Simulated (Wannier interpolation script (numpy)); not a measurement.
# Spin Hall conductivity of ZrH as the cell is strained

ZrH, tetragonal, space group I4̄m2 (No. 119); a = 3.288 Å and c = 5.009 Å. Bands with spin–orbit coupling from LDA in the unnamed code were turned into Wannier functions on 6 × 6 × 6 k-points and interpolated to 96 × 96 × 96 for the sum, with Fermi occupations at 300 K. Here σ^z_xy means spin along z carried along x by a field along y, in units of (ħ/e) S/cm; papers that use ħ/2e print twice the number. Here x lies along a and z along c. The other runs scale all edges of this cell.

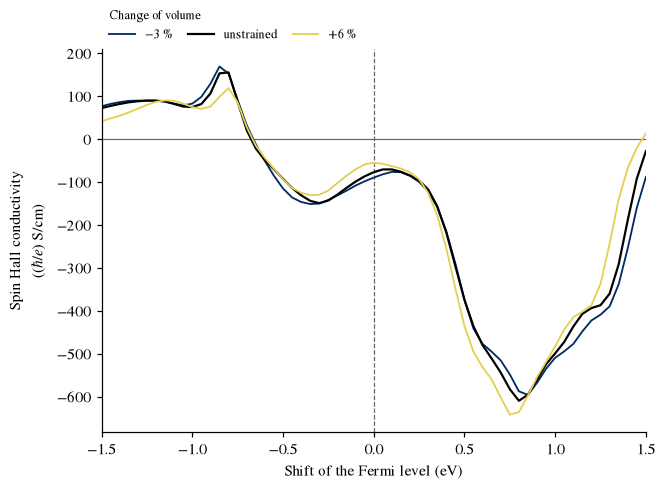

```
change of volume  cell volume (Å³)  spin Hall conductivity σ^z_xy at the Fermi level ((ħ/e) S/cm)
            −3 %             26.26                                                            −90
      unstrained             27.07                                                            −78
            +6 %             28.70                                                            −55
```

At the Fermi level the spin Hall conductivity σ^z_xy rises steadily from −90 to −55 (ħ/e) S/cm as the cell grows. Each curve has its own Fermi level as zero. Impurity scattering (skew scattering, side jump) isn't included. The run says nothing on whether this crystal structure is the stable one.

Unless a measurement is named, the values are calculated.

Measured cost of the runs behind these results (Wannier interpolation script, sums over meshes up to 96×96×96, LDA, spin-orbit, ZrH, 2 atoms, k-mesh 6×6×6, cutoff 420 eV): 3 runs, 64 to 72 s each, on 4 threads of Intel Xeon Platinum 8488C (Sapphire Rapids), shared host.

Each time is that of one step. Some steps read the files of earlier runs, which need not all be listed here.
